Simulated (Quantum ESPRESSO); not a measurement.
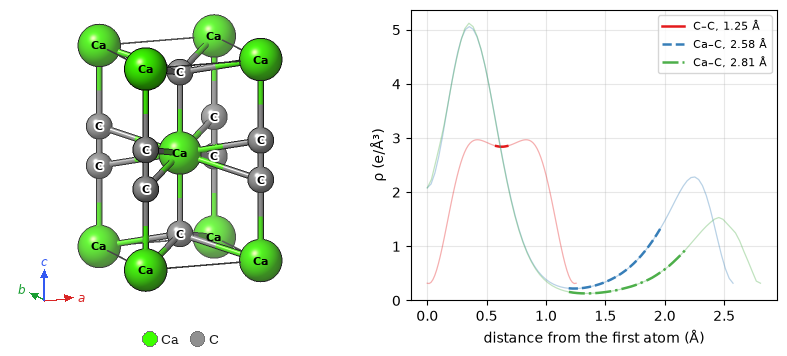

Figure. CaC₂. Valence electron density along straight lines between neighbouring atoms. Thin, pale parts lie inside the atomic spheres. The structure is drawn too.

Space group I4/mmm; a structure from a database of computed crystals, not necessarily the ambient phase; not relaxed (largest force 0.9 eV/Å); computed pressure about −3 GPa in this cell.

Computed with Quantum ESPRESSO Kohn-Sham DFT of a periodic cell, X3LYP, SG15 PBE 1.2 (Quantum ESPRESSO 7.5).

The density is the valence pseudo-density of a pseudopotential calculation; it isn't the true density close to the nuclei.

> Compare the contacts.

C–C (1.25 Å): ρ is about 2.8 e/Å³ halfway.
Ca–C (2.58 Å): ρ is about 0.23 e/Å³ halfway.
Ca–C (2.81 Å): the density is about 0.13 e/Å³ at the midpoint.

The X3LYP single point behind this (3 atoms in its input) took 5.8 min of wall time on 2 MPI ranks of Arm Neoverse V1. The host was shared with other jobs.
